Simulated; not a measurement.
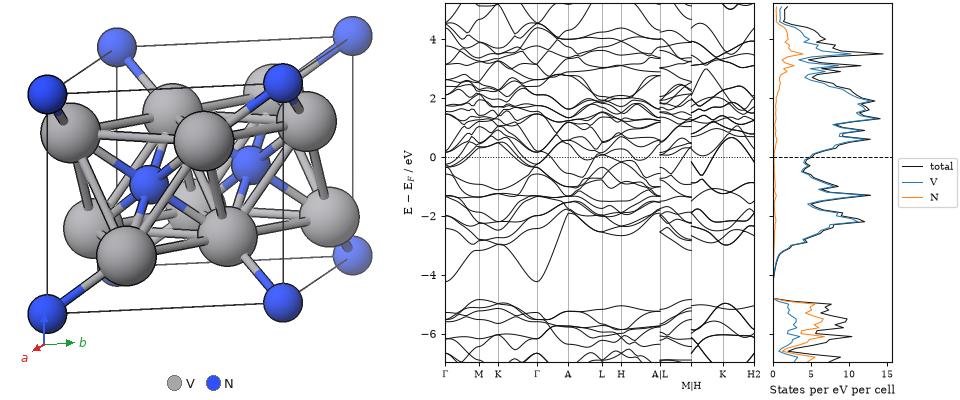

Band structure and density of states, beside the structure. Energies are counted from the Fermi level. The partial curves are projected on Löwdin-orthogonalised atomic shells.

Structure: V2N, space group P-31m, 9 atoms in the cell.

Computed with an electronic-structure code: DFT PBE, scalar-relativistic, plane waves, PAW, no spin polarisation, 12×12×8 k mesh, 420 eV cutoff.

Is there a gap at the Fermi level?

Answer. A metal: 3 bands cross the Fermi level along this path.

What is the density of states at the Fermi level?

Answer. The density of states at the Fermi level is about 5.2 per eV and cell (mean within 0.25 eV), or 0.58 per atom.

The run has no spin polarisation, so a magnetic state may lie lower.

Cost: the PBE single point behind this (9 atoms in its input) needed 3.8 min (wall time) on one thread of Intel Xeon at 2.7 GHz, with a peak memory of 1.1 GiB. The host was shared with other jobs. The program was a development build.
